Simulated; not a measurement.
## Optical response of a layer of SnSeO (model structure)

Wanted: the polarisability per area and the absorbance of a SnSeO (model structure) sheet. The cell was made here by substitution or stacking, whether or not such a phase is known.

Main program and level: unnamed code; DFT, PBE, plane-wave PAW, default files, scalar-relativistic, independent-particle optical response without local fields.

**1. Set-up**

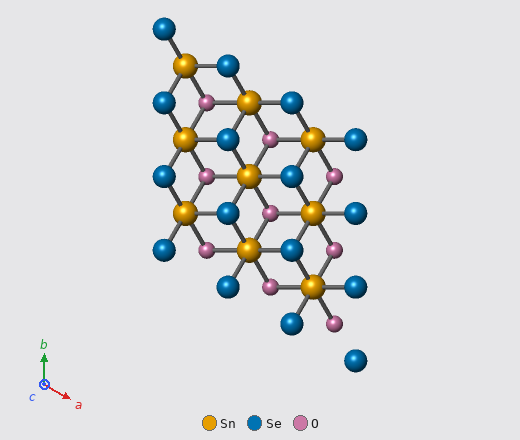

The cell as given, from above (tin orange, selenium blue, oxygen pink). 3×3×1 cells are drawn. Bonds to atoms that aren't drawn are left out. Some periodic images of atoms are drawn too.

The cell holds 3 atoms: 1 Sn, 1 Se and 1 O. Its edges and angles: a = 3.398 Å, b = 3.398 Å, c = 29.285 Å, α = 90.0°, β = 90.0°, γ = 120.0°. All S replaced by O in a single layer of SnSeS. Vacuum lies along c. The height across the vacuum is the one that the program set for its solve, not the one typed.

**2. Relaxation**

The structure was built or cut out here, so it is relaxed before any spectrum is computed.

This step: DFT, PBE, plane-wave PAW, default files, scalar-relativistic, relaxation.

input.yaml reads:

```yaml
crystal:
  lattice:
    - [3.39761173, 0.0, 0.0]
    - [-1.69880587, 2.94241807, 0.0]
    - [0.0, 0.0, 19.0352208]
  atoms:
    - { symbol: Sn, position: [0.33333333, 0.66666667, 0.49653545] }
    - { symbol: Se, position: [0.0, 0.0, 0.57203853] }
    - { symbol: O, position: [0.66666667, 0.33333333, 0.42796147] }
  periodic: [true, true, false]
kpoints:
  mp_grid: { grid: [9, 9, 1] }
scf:
  occupations: { method: fermi_dirac, width: 0.05 }
hamiltonian:
  xc: pbe
  pseudopotentials: { kind: paw }
output:
  forces: true
  stress: true
relax:
  f_tol: 0.02
  max_steps: 50
  cell: {}
```

Launch:

```sh
> dft run input.yaml --threads 4 --pin off --max-ram 8192MiB --backend cpu --events-out ev --progress --plain --runs-dir out
```

Numbers of over 12 decimals in the logs are rounded to 6 here.

What it wrote:

```text
Warning: crystal.periodic: the lattice vector that does not repeat stood 0.000° off the slab's normal, 19.035 Å along it as the deck builds it. The run solves the slab on a vector along the normal, 29.285 Å long, with every atom where it was (on the deck's vector they left 16.29 Å outside them, and the widest stretch free of ions among them is 1.44 Å). A fractional position that the run reports is one of the run's ce [...]
crystal.periodic: the lattice vector that does not repeat stood 0.000° off the slab's normal, 19.035 Å along it as the deck builds it. The run solves the slab on a vector along the normal, 29.285 Å long, with every atom where it was (on the deck's vector they left 16.29 Å outside them, and the widest stretch free of ions among them is 1.44 Å). A fractional position that the run reports is one of the run's cell, which [...]
Engine: dft, x86_64-unknown-linux-gnu
Pseudopotentials: kind: paw
Pseudopotential: Sn, paw, valence charge 14, recommended cutoff 420 eV (normal), Sn.paw
Pseudopotential: Se, paw, valence charge 16, recommended cutoff 420 eV (normal), Se.paw
Pseudopotential: O, paw, valence charge 6, recommended cutoff 420 eV (normal), O.paw
Functional definition: PBE
  parameter kappa = 0.804
  parameter beta = 0.066725
  exchange = pbe_x(kappa = kappa, mu = beta*pi^2/3)
  correlation = pbe_c(beta = beta)
Crystal: 3 atoms, lattice volume = 292.769 Å³
Basis set: ecut = 420 eV, 5725 PW (Γ), exchange–correlation on 48×48×400 points (8 copies of the dense FFT grid, shifted against one another)
Bands: 22, of which v1, the nominal top of the filled ones, is band 18 counted from 1 (17 counted from 0)
Symmetry: 6 space group operations
Space group: P3m1 (ITA 156), of the structure as read, at distance tolerance 6.6e-5 Å
k-points: 12 of 81 (time reversal used)
Non-local potential: Sn, projectors of the file, l = 0: 2, l = 1: 2, l = 2: 2, l = 3: 2
Non-local potential: Se, projectors of the file, l = 0: 2, l = 1: 2, l = 2: 3, l = 3: 1
Non-local potential: O, projectors of the file, l = 0: 2, l = 1: 2, l = 2: 1
PAW form: soft (Blöchl's): semilocal exchange-correlation on the pseudo side does not see the compensation charge
PAW one-centre angular grid: Sn, 590 points (default); XC on 64 Gauss nodes
PAW one-centre angular grid: Se, 590 points (default); XC on 64 Gauss nodes
PAW one-centre angular grid: O, 110 points (default); XC on 64 Gauss nodes
Initial density: superposition of atomic densities (neutral atoms: chi_scale 0, normalization atom), corrected by the library's trained network
Initial wavefunctions: pseudopotential atomic-orbital guess
Functional: x = pbe(κ = 0.804, μ = 0.219515), c = pbe(β = 0.066725)
SCF iter   1: F=—  HF=-12058.917032 eV  |F-HF|=—  |Δ(HF+E_count)|=         —  Δρ=1.59e-3  dr2=1.24e-2  ethr=1.77e-3  ⟨swp⟩=13.8  Hψ=2191  notcnv=0
preconditioner: auto → none  [insulator: Δε(μ)=1.924 eV  Ē_g=16.825 eV  σ=0.050 eV  W_gap=1.00  n_scr=16 (ndim 8)  ℏωp=11.1 eV  f_vac=0.794  D(μ)=0.00/eV (n_scr^D=0)  ε∞_Penn≈1.4]
SCF iter   2: F=—  HF=-12058.927465 eV  |F-HF|=—  |Δ(HF+E_count)|=   1.04e-2  Δρ=3.08e-3  dr2=1.08e-1  ethr=3.44e-5  ⟨swp⟩=4.9  Hψ=894  notcnv=0
SCF iter   3: F=—  HF=-12058.916467 eV  |F-HF|=—  |Δ(HF+E_count)|=   1.10e-2  Δρ=9.06e-4  dr2=5.89e-3  ethr=3.44e-5  ⟨swp⟩=4.2  Hψ=565  notcnv=0
SCF iter   4: F=—  HF=-12058.916141 eV  |F-HF|=—  |Δ(HF+E_count)|=   3.26e-4  Δρ=3.81e-4  dr2=5.63e-4  ethr=1.64e-5  ⟨swp⟩=2.8  Hψ=458  notcnv=0
SCF iter   5: F=—  HF=-12058.916151 eV  |F-HF|=—  |Δ(HF+E_count)|=   9.60e-6  Δρ=9.29e-5  dr2=2.12e-5  ethr=1.56e-6  ⟨swp⟩=3.2  Hψ=472  notcnv=0
SCF iter   6: F=—  HF=-12058.916178 eV  |F-HF|=—  |Δ(HF+E_count)|=   2.69e-5  Δρ=3.43e-5  dr2=2.13e-6  ethr=5.89e-8  ⟨swp⟩=3.5  Hψ=605  notcnv=0
SCF iter   7: F=—  HF=-12058.916193 eV  |F-HF|=—  |Δ(HF+E_count)|=   1.55e-5  Δρ=8.38e-6  dr2=1.66e-7  ethr=5.91e-9  ⟨swp⟩=3.2  Hψ=574  notcnv=0
SCF iter   8: F=-12058.916193 eV  HF=-12058.916193 eV  |F-HF|=2.04e-8  |Δ(HF+E_count)|=   2.06e-7  Δρ=3.37e-6  dr2=3.09e-8  ethr=2.78e-10  ⟨swp⟩=7.4  Hψ=1269  notcnv=0
SCF 1 converged in 8 iterations: F = -12058.916193 eV  dr2 = 3.09e-8
  greatest PAW one-centre occupation: 1.000 electrons in one spin orbital (limit 2), on the Se atom at site 1 (counted from 0), in its partial waves of l = 2
relax step   1: F+E_penalty+E_count = -12058.91619340 eV  Δ(F+E_penalty+E_count) = +0.000e0 eV  max|allowed force component| = 7.162e0 eV/Å  Δτ_max = 0.0000 Å  P = +9.649 N/m  Ω = 292.769 Å³  fix = [c, alpha, beta]  reactions: c +0.000 N/m  (8 SCF iters, dr2 threshold 1.00e-7 eV, accepted)
Crystal: 3 atoms, lattice volume = 296.539 Å³
Basis set: ecut = 420 eV, 5773 PW (Γ), exchange–correlation on 48×48×400 points (8 copies of the dense FFT grid, shifted against one another)
Initial density: handed on by an earlier stage of this run
Initial wavefunctions: those handed on with the density
SCF iter   1: F=—  HF=-12060.284143 eV  |F-HF|=—  |Δ(HF+E_count)|=         —  Δρ=9.37e-3  dr2=1.46e0  ethr=3.10e-3  ⟨swp⟩=11.8  Hψ=1729  notcnv=0
preconditioner: auto → none  [insulator: Δε(μ)=0.378 eV  Ē_g=16.810 eV  σ=0.050 eV  W_gap=0.95  n_scr=16 (ndim 8)  ℏωp=11.0 eV  f_vac=0.789  D(μ)=0.03/eV (n_scr^D=0)  ε∞_Penn≈1.4]
SCF iter   2: F=—  HF=-12061.869275 eV  |F-HF|=—  |Δ(HF+E_count)|=    1.59e0  Δρ=3.30e-2  dr2=2.18e1  ethr=3.10e-3  ⟨swp⟩=6.4  Hψ=764  notcnv=0  recentre
preconditioner: auto → LDOS  [insulator: Δε(μ)=0.206 eV  Ē_g=17.198 eV  σ=0.050 eV  W_gap=0.73  n_scr=16 (ndim 8)  ℏωp=11.0 eV  f_vac=0.791  D(μ)=1.28/eV (n_scr^D=8)  ε∞_Penn≈1.4  β→1.0]
SCF iter   3: F=—  HF=-12060.122501 eV  |F-HF|=—  |Δ(HF+E_count)|=    1.75e0  Δρ=6.09e-3  dr2=5.23e-1  ethr=3.10e-3  ⟨swp⟩=4.9  Hψ=703  notcnv=0
SCF iter   4: F=—  HF=-12060.031771 eV  |F-HF|=—  |Δ(HF+E_count)|=   9.07e-2  Δρ=2.40e-3  dr2=3.40e-2  ethr=1.45e-3  ⟨swp⟩=3.1  Hψ=504  notcnv=0
SCF iter   5: F=—  HF=-12060.027181 eV  |F-HF|=—  |Δ(HF+E_count)|=   4.59e-3  Δρ=6.91e-4  dr2=1.81e-3  ethr=9.45e-5  ⟨swp⟩=4.0  Hψ=660  notcnv=0
SCF iter   6: F=—  HF=-12060.027470 eV  |F-HF|=—  |Δ(HF+E_count)|=   2.89e-4  Δρ=2.27e-4  dr2=2.62e-4  ethr=5.02e-6  ⟨swp⟩=2.9  Hψ=557  notcnv=0
SCF iter   7: F=—  HF=-12060.027512 eV  |F-HF|=—  |Δ(HF+E_count)|=   4.24e-5  Δρ=9.12e-5  dr2=3.17e-5  ethr=7.27e-7  ⟨swp⟩=3.5  Hψ=525  notcnv=0
SCF iter   8: F=—  HF=-12060.027514 eV  |F-HF|=—  |Δ(HF+E_count)|=   2.13e-6  Δρ=2.66e-5  dr2=2.26e-6  ethr=8.82e-8  ⟨swp⟩=2.9  Hψ=538  notcnv=0
SCF iter   9: F=-12060.027519 eV  HF=-12060.027519 eV  |F-HF|=3.66e-7  |Δ(HF+E_count)|=   4.34e-6  Δρ=7.34e-6  dr2=1.98e-7  ethr=8.33e-10  ⟨swp⟩=5.2  Hψ=1539  notcnv=0
SCF 2 converged in 9 iterations: F = -12060.027519 eV  dr2 = 1.98e-7
relax step   2: F+E_penalty+E_count = -12060.02751904 eV  Δ(F+E_penalty+E_count) = -1.111e0 eV  max|allowed force component| = 5.860e-1 eV/Å  Δτ_max = 0.1950 Å  P = +3.908 N/m  Ω = 296.539 Å³  energy of the carried Pulay correction = -1.273e-3 eV  fix = [c, alpha, beta]  reactions: c +0.000 N/m  (9 SCF iters, dr2 threshold 3.00e-7 eV, accepted)
Crystal: 3 atoms, lattice volume = 316.170 Å³
Basis set: ecut = 420 eV, 6115 PW (Γ), exchange–correlation on 48×48×400 points (8 copies of the dense FFT grid, shifted against one another)
iter 1 solved again at ethr=1.23e-4 eV; its pass at ethr=3.10e-3 eV (dr2=4.41e-2 eV) is discarded
SCF iter   1: F=—  HF=-12060.128261 eV  |F-HF|=—  |Δ(HF+E_count)|=         —  Δρ=4.53e-3  dr2=4.45e-2  ethr=1.23e-4  ⟨swp⟩=2.5  Hψ=2208  notcnv=0
preconditioner: auto → LDOS  [insulator: Δε(μ)=0.363 eV  Ē_g=16.827 eV  σ=0.050 eV  W_gap=0.61  n_scr=16 (ndim 8)  ℏωp=10.6 eV  f_vac=0.797  D(μ)=0.34/eV (n_scr^D=4)  ε∞_Penn≈1.4  β→1.0]
SCF iter   2: F=—  HF=-12060.124042 eV  |F-HF|=—  |Δ(HF+E_count)|=   4.22e-3  Δρ=1.88e-3  dr2=2.97e-2  ethr=1.23e-4  ⟨swp⟩=4.3  Hψ=753  notcnv=0
SCF iter   3: F=—  HF=-12060.116326 eV  |F-HF|=—  |Δ(HF+E_count)|=   7.72e-3  Δρ=1.42e-3  dr2=9.46e-3  ethr=8.25e-5  ⟨swp⟩=4.1  Hψ=575  notcnv=0
SCF iter   4: F=—  HF=-12060.114888 eV  |F-HF|=—  |Δ(HF+E_count)|=   1.44e-3  Δρ=3.59e-4  dr2=6.57e-4  ethr=2.63e-5  ⟨swp⟩=2.8  Hψ=443  notcnv=0
SCF iter   5: F=—  HF=-12060.114758 eV  |F-HF|=—  |Δ(HF+E_count)|=   1.31e-4  Δρ=9.56e-5  dr2=1.69e-5  ethr=1.82e-6  ⟨swp⟩=3.2  Hψ=501  notcnv=0
SCF iter   6: F=—  HF=-12060.114713 eV  |F-HF|=—  |Δ(HF+E_count)|=   4.47e-5  Δρ=3.38e-5  dr2=2.10e-6  ethr=4.70e-8  ⟨swp⟩=3.1  Hψ=479  notcnv=0
SCF iter   7: F=-12060.114714 eV  HF=-12060.114714 eV  |F-HF|=3.30e-7  |Δ(HF+E_count)|=   6.80e-7  Δρ=9.26e-6  dr2=1.15e-7  ethr=8.33e-10  ⟨swp⟩=7.8  Hψ=1305  notcnv=0
SCF 3 converged in 7 iterations: F = -12060.114714 eV  dr2 = 1.15e-7
relax step   3: F+E_penalty+E_count = -12060.11471400 eV  Δ(F+E_penalty+E_count) = -8.719e-2 eV  max|allowed force component| = 3.411e-1 eV/Å  Δτ_max = 0.0889 Å  P = +0.795 N/m  Ω = 316.170 Å³  energy of the carried Pulay correction = -7.647e-3 eV  fix = [c, alpha, beta]  reactions: c +0.000 N/m  (7 SCF iters, dr2 threshold 3.00e-7 eV, accepted)
[...]
relax step   4: F+E_penalty+E_count = -12060.11972932 eV  Δ(F+E_penalty+E_count) = -5.015e-3 eV  max|allowed force component| = 1.317e-1 eV/Å  Δτ_max = 0.0319 Å  P = -0.103 N/m  Ω = 317.478 Å³  energy of the carried Pulay correction = -8.057e-3 eV  fix = [c, alpha, beta]  reactions: c -0.000 N/m  (7 SCF iters, dr2 threshold 3.00e-7 eV, accepted)
[...]
relax step   5: F+E_penalty+E_count = -12060.12067310 eV  Δ(F+E_penalty+E_count) = -9.438e-4 eV  max|allowed force component| = 4.980e-3 eV/Å  Δτ_max = 0.0111 Å  P = +0.023 N/m  Ω = 317.846 Å³  energy of the carried Pulay correction = -8.172e-3 eV  fix = [c, alpha, beta]  reactions: c +0.000 N/m  (6 SCF iters, dr2 threshold 3.00e-7 eV, accepted)
[...]
relax step   6: F+E_penalty+E_count = -12060.13358190 eV  Δ(F+E_penalty+E_count) = -1.291e-2 eV  max|allowed force component| = 4.638e-3 eV/Å  Δτ_max = 0.0000 Å  P = +0.203 N/m  Ω = 317.846 Å³  fix = [c, alpha, beta]  reactions: c +0.000 N/m  stress off target by 2.03e-1 N/m on what of the cell is left free  SCF on the basis re-selected at this cell (its energy is not comparable with the rows above)  (9 SCF iters)
[...]
relax step   7: F+E_penalty+E_count = -12060.13345634 eV  Δ(F+E_penalty+E_count) = +1.256e-4 eV  max|allowed force component| = 1.421e-2 eV/Å  Δτ_max = 0.0032 Å  P = -0.002 N/m  Ω = 319.128 Å³  energy of the carried Pulay correction = -4.067e-4 eV  fix = [c, alpha, beta]  reactions: c -0.000 N/m  (6 SCF iters, dr2 threshold 6.32e-8 eV, accepted)
iter 1 solved again at ethr=1.62e-6 eV; its pass at ethr=3.10e-3 eV (dr2=5.83e-4 eV) is discarded
SCF iter   1: F=—  HF=-12060.131883 eV  |F-HF|=—  |Δ(HF+E_count)|=         —  Δρ=7.00e-5  dr2=3.80e-7  ethr=1.62e-6  ⟨swp⟩=5.2  Hψ=2845  notcnv=0
eigensolver tolerance schedule: the retry pair's looser diagonalisation over-reported the residual by 1533.05 of it (diagonalisation noise at 4.03 of the residual, at the tolerance the schedule requests for it); recorded, not acted on — ethr = c·dr2/N_el stays at c = 1.0e-1
preconditioner: auto → LDOS  [insulator: Δε(μ)=0.252 eV  Ē_g=16.727 eV  σ=0.050 eV  W_gap=0.57  n_scr=16 (ndim 8)  ℏωp=10.6 eV  f_vac=0.794  D(μ)=0.37/eV (n_scr^D=4)  ε∞_Penn≈1.4  β→1.0]
SCF iter   2: F=—  HF=-12060.133880 eV  |F-HF|=—  |Δ(HF+E_count)|=   2.00e-3  Δρ=7.92e-6  dr2=1.78e-7  ethr=1.06e-9  ⟨swp⟩=5.7  Hψ=886  notcnv=0
SCF iter   3: F=—  HF=-12060.133872 eV  |F-HF|=—  |Δ(HF+E_count)|=   7.68e-6  Δρ=1.06e-5  dr2=4.53e-7  ethr=4.93e-10  ⟨swp⟩=3.3  Hψ=460  notcnv=0  recentre
SCF iter   4: F=—  HF=-12060.133877 eV  |F-HF|=—  |Δ(HF+E_count)|=   4.21e-6  Δρ=1.27e-6  dr2=1.28e-8  ethr=4.93e-10  ⟨swp⟩=2.7  Hψ=382  notcnv=0
SCF iter   5: F=—  HF=-12060.133879 eV  |F-HF|=—  |Δ(HF+E_count)|=   2.76e-6  Δρ=3.74e-7  dr2=3.16e-10  ethr=3.56e-11  ⟨swp⟩=2.8  Hψ=361  notcnv=0
SCF iter   6: F=—  HF=-12060.133880 eV  |F-HF|=—  |Δ(HF+E_count)|=   4.64e-7  Δρ=1.39e-7  dr2=2.77e-11  ethr=1.00e-12  ⟨swp⟩=3.5  Hψ=517  notcnv=0
SCF iter   7: F=-12060.133880 eV  HF=-12060.133880 eV  |F-HF|=2.66e-8  |Δ(HF+E_count)|=   1.35e-7  Δρ=3.61e-8  dr2=3.59e-12  ethr=1.00e-12  ⟨swp⟩=9.7  Hψ=1580  notcnv=0
SCF 8 converged in 7 iterations: F = -12060.133880 eV  dr2 = 3.59e-12
relax step   8: F+E_penalty+E_count = -12060.13387998 eV  Δ(F+E_penalty+E_count) = -4.236e-4 eV  max|allowed force component| = 1.426e-2 eV/Å  Δτ_max = 0.0000 Å  P = +0.000 N/m  Ω = 319.128 Å³  fix = [c, alpha, beta]  reactions: c +0.000 N/m  stress off target by 1.43e-4 N/m on what of the cell is left free  SCF on the basis re-selected at this cell (its energy is not comparable with the rows above)  (7 SCF iters)
basis re-selected at this cell: Δ(F+E_penalty+E_count) = -4.236e-4 eV, ΔP = +0.002 N/m vs the last step (what re-selecting the basis moved, of the pressure what is left beyond the Pulay correction that the steps carried, after the strain that the cell walked since its last selection, with what the two solves' SCF thresholds leave and, on support functions, any second-order correction that the steps lacked; it is no m [...]
SCF converged after 7 iterations
Free energy (F): -12060.133880 eV
Harris-Foulkes:  -12060.133880 eV  (|F-HF|=2.66e-8)
Internal energy: -12060.130683 eV  (E = F + TS)
E sigma→0 (E₀):  -12060.132281 eV
Entropy (-TS):   -0.003197 eV (-1.066 meV/atom)
Fermi energy:    -5.381243 eV
--- Per-component energies (eV) ---
  E_band       = -990.656740
  E_kinetic    = 479.261074
  E_local      = -68287.517693  (includes V_loc(G=0)·N_el)
  E_nonlocal   = -578.646387
  E_hartree    = 33931.506718
  E_xc         = -558.211019
  E_vxc        = -285.827388  (∫ρ·V_xc dr)
  E_paw        = -6211.353607  (= ΣΔE_a)
  E_vpaw       = -180.941559  (= ΣTr[D̂ρ^β])
  E_aug_tail   = 0.001727  (compensation charges beyond the density's cutoff)
  E_ewald      = 29164.828504
  E_smearing   = -0.003197  (= −TS)
  E_closure    = -0.000000  (closes the sum)
  Σ components = -12060.133880   (vs F -12060.133880, Δ=0.00e0)
--- Forces (eV/Å), atoms counted from 1 ---
  atom   1  Sn     0.00000000     0.00000000    -0.01426362
  atom   2  Se     0.00000000    -0.00000000     0.00367709
  atom   3  O     -0.00000000     0.00000000     0.01058718
  max |Σ_I F_I| component: 6.57e-7 eV/Å
--- 2D stress c σ (N/m, compression-positive) ---
        0.000143       0.000000       0.000000
        0.000000       0.000143      -0.000000
        0.000000      -0.000000       0.000000
  P = ½ c Tr σ = 0.0001 N/m
--- Relaxed structure (6 steps of the walk, 6 accepted, 2 SCFs on fresh bases) ---
  F+E_penalty+E_count = -12060.13387998 eV   max|allowed force component| = 1.426e-2 eV/Å   (the final SCF, on the basis selected at the relaxed cell)
  cell:  # Å, volume = 319.1280 Å³
    - [3.547267, 3.013904882087606e-9, 0]
    - [-1.773634, 3.072024, 0]
    - [0, 0, 29.285077]
  atoms:
    - { symbol: Sn, position: [0.333333, 0.666667, 0.315439] }
    - { symbol: Se, position: [0, 0, 0.372970] }
    - { symbol: O, position: [0.666667, 0.333333, 0.284335] }
```

The job ended after 15 s (4 threads of Intel Xeon Platinum 8488C (Sapphire Rapids), shared host; peak memory 0.65 GiB; 49 s of CPU time).

With the open boundary the program solves in a cell lengthened to 29.3 Å along the normal; volumes below are of that cell.

The steps of the relaxation:

| step | energy less that of the first step (eV) | largest force component (eV/Å) | volume (Å³) |
| --- | --- | --- | --- |
| 1 | 0.0000 | 7.1619 | 292.77 |
| 2 | -1.1113 | 0.5860 | 296.54 |
| 3 | -1.1985 | 0.3411 | 316.17 |
| 4 | -1.2035 | 0.1317 | 317.48 |
| 5 | -1.2045 | 0.0050 | 317.85 |
| 6* | -1.2174 | 0.0046 | 317.85 |
| 7 | -1.2173 | 0.0142 | 319.13 |
| 8* | -1.2177 | 0.0143 | 319.13 |

Relaxation steps marked * repeat the geometry before them on a plane-wave basis chosen anew for their cell, so energy and pressure can jump there.

The run keeps the 6 symmetry operations that it works with, so distortions that break them were not tested.

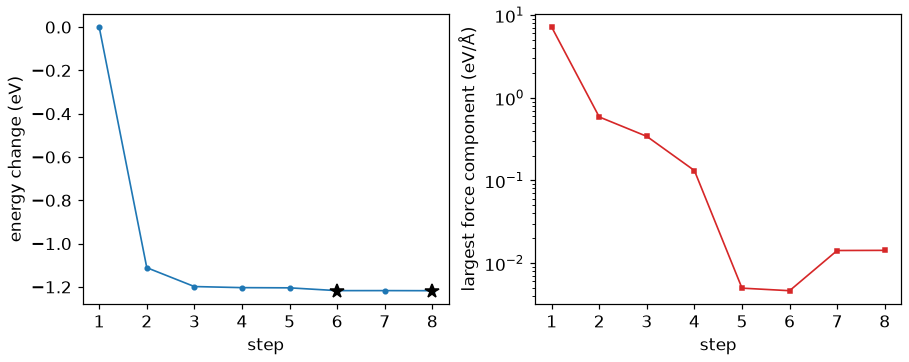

Energy and largest force along the relaxation. Stars mark steps on a basis chosen anew.

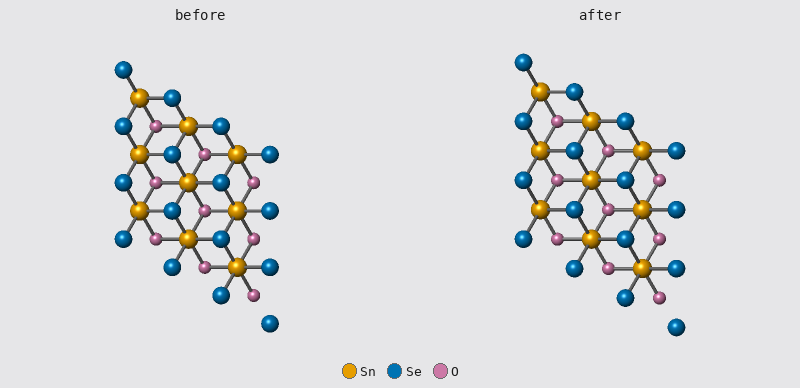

The structure before and after the relaxation, drawn at the same scale. Bonds to atoms that aren't drawn are left out.

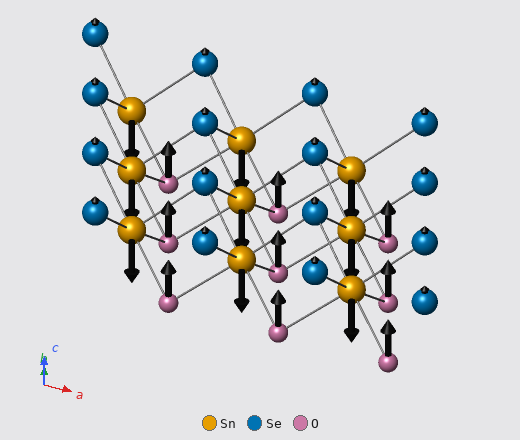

Displacements in the relaxation, exaggerated, measured against the changing cell; the longest in the cell stands for 0.21 Å. Bonds to atoms that aren't drawn are left out. 3×3×1 cells are drawn. Some periodic images of atoms are drawn too.

| cell as run | before | after | change |
| --- | --- | --- | --- |
| a (Å) | 3.398 | 3.547 | +4.4 % |
| b (Å) | 3.398 | 3.547 | +4.4 % |

The atoms that moved most (Å, along periodic axes as changes of fractional coordinates times the final cell, across vacuum about the mean position):

| atom | dx | dy | dz | length |
| --- | --- | --- | --- | --- |
| Sn1 | 0.000 | 0.000 | -0.214 | 0.214 |
| O3 | 0.000 | 0.000 | 0.180 | 0.180 |
| Se2 | 0.000 | 0.000 | 0.034 | 0.034 |

The relaxed structure:

```xyz
3
Lattice="3.5473 0.0000 0.0000 -1.7736 3.0720 0.0000 0.0000 0.0000 29.2851" Properties=species:S:1:pos:R:3
Sn    0.0000    2.0480    9.2376
Se    0.0000    0.0000   10.9225
O     1.7736    1.0240    8.3268
```

The relaxation ends with a largest force component of 0.014 eV/Å.

(Continued in part 2 of 2.)

[Logs are printed without paths, hosts, clocks, repeated set-up lines and the standing remarks that a program may print on its own settings, such as how far it seeks lower states.]

[Hosts, paths, dates, database ids (printed as entryN), source tags and the programs' standing remarks are cut or masked in the printed files.]
